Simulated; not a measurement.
**Single-point calculation of CH$_{2}$NSi**

CH$_{2}$NSi, multiplicity 2, computed with UKS wB97M-V/def2-TZVPP.

The geometry comes from this level: PBE0-D4/def2-TZVP.

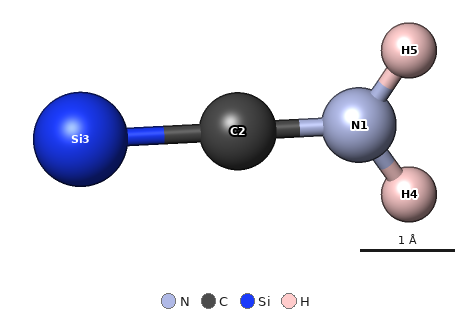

Figure 1. The input geometry (ball-and-stick view, seen at a tilt; atoms are numbered from 1 in the order of the input). Bond lengths as drawn: C–N 1.30 Å, C–Si 1.69 Å and H–N 1.01 Å.

## Input file
```yaml
crystal:
  periodic: [false, false, false]
  atoms:
    - {symbol: N, position_ang: [-0.051268, 0.347522, -0.456599]}
    - {symbol: C, position_ang: [-0.066034, -0.365819, 0.631392]}
    - {symbol: Si, position_ang: [-0.085384, -1.290871, 2.042533]}
    - {symbol: H, position_ang: [-0.534926, 0.057861, -1.296545]}
    - {symbol: H, position_ang: [0.444800, 1.227098, -0.516637]}
basis:
  gaussian: {orbitals: def2-TZVPP}
magnetization: {spin_polarized: true, initial_magnetization: 1}
hamiltonian: {xc: {name: wB97M-V}}
```

Hardware: 2 threads of Arm Neoverse V1, 23 GiB of memory available, shared host.

Command:
```bash
dft run in.yaml --threads 2 --pin off --events-out ev --progress --plain --max-ram 4352MiB
```

## Output
```
Functional definition: wB97M-V
  name "wB97M-V"
  cite "Mardirossian & Head-Gordon, J. Chem. Phys. 144, 214110 (2016) doi:10.1063/1.4952647"
  cite "Becke, J. Chem. Phys. 107, 8554 (1997) doi:10.1063/1.475007"
  cite "Vydrov & Van Voorhis, J. Chem. Phys. 133, 244103 (2010) doi:10.1063/1.3521275"
  # Of w^i u^j: cxij and so on, Table III.
  parameter omega = 0.3/bohr
  parameter cx = 0.15
  parameter cx01 = 1.007
  parameter cx10 = 0.259
  parameter css00 = 0.443
  parameter css04 = -1.437
  parameter css10 = -4.535
  parameter css20 = -3.390
  parameter css43 = 4.278
  parameter cos00 = 1.000
  parameter cos10 = 1.358
  parameter cos20 = 2.924
  parameter cos21 = -8.812
  parameter cos60 = -1.390
  parameter cos61 = 9.142
  parameter b = 6.0
  parameter c = 0.01
  gx(w, u) = 1 - cx + cx01*u + cx10*w
  gss(w, u) = css00 + css04*u^4 + css10*w + css20*w^2 + css43*w^4*u^3
  gos(w, u) = cos00 + cos10*w + (cos20 + cos21*u)*w^2 + (cos60 + cos61*u)*w^6
  exchange = spin_sum(e_x_unif_sr(omega)*gx(b97_w, b97_u_x)) + cx*exact_x_sr(omega) + exact_x_lr(omega)
  correlation = spin_sum(e_c_pw_mod_same_spin*gss(b97_w, b97_u_same))
      + integral(e_c_pw_mod_opposite_spin*gos(b97_w_opposite, b97_u_opposite)) + vv10(b, c)
744 factors; their error is unknown
163 factors; integrals over basis functions are off by at most 9.5e-5 eV
mean field evaluation 1: about -10428.8014 eV, gradient 3.3e1 eV
mean field evaluation 2: about -10426.4212 eV, gradient 3.9e1 eV
mean field evaluation 4: about -10433.8684 eV, gradient 1.2e0 eV
mean field evaluation 8: about -10433.8865 eV, gradient 1.2e-1 eV
mean field evaluation 16: about -10433.8939 eV, gradient 6.0e-4 eV
mean field -10433.89387530 eV, -383.4385275700 hartree, gradient 6.0e-5 eV, S^2 0.753217; 1 other end points of the search recorded, 0 dependent functions left out
reference -10433.89391064 eV, -383.4385288688 hartree; 15, 14 occupied and 117, 118 virtual orbitals, 744 factors
Total energy: -10433.89391064 eV, -383.4385288688 hartree
```

## Summary

- outcome: converged
- total energy: −10433.8939 eV
- ⟨S²⟩: 0.753
- SCF solution under orbital rotations: stable
- wall time: 9 s (CPU time 17 s)
- peak memory: 0.35 GiB
